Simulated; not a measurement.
# Match the bands to the compounds

Cs₂SnBr₄ and Cs₂SnI₄ in single layers of one structure, both computed with PBE and spin–orbit coupling. They differ in one element alone, Br and I, which stand in one column of the periodic table. Each panel has its zero at its own valence-band top.

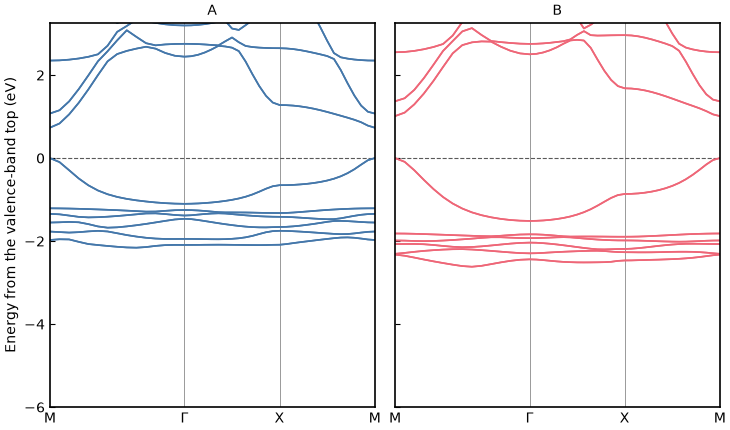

**Which panel shows which compound? The gap falls down the column in these runs.**

A is Cs₂SnI₄ and B is Cs₂SnBr₄.

```
compound  a (Å)  gap on the path (eV)    kind  valence top  conduction bottom
Cs₂SnBr₄   5.84                  1.01  direct            M                  M
 Cs₂SnI₄   6.21                  0.73  direct            M                  M
```

Both gaps are direct on this path. Spin–orbit coupling is included.

Wall times of the underlying runs (PBE, spin-orbit, 7 atoms, k-mesh 6×6×1, cutoff 420 eV), on shared hosts:

| run | formula | hardware | wall time |
| --- | --- | --- | --- |
| SCF, fields at the nuclei and bands | Cs2SnBr4 | 4 threads of Arm Neoverse V1 | 6 min |
| SCF and bands | Cs2SnI4 | 4 threads of Intel Xeon at 2.70GHz | 8.4 min |
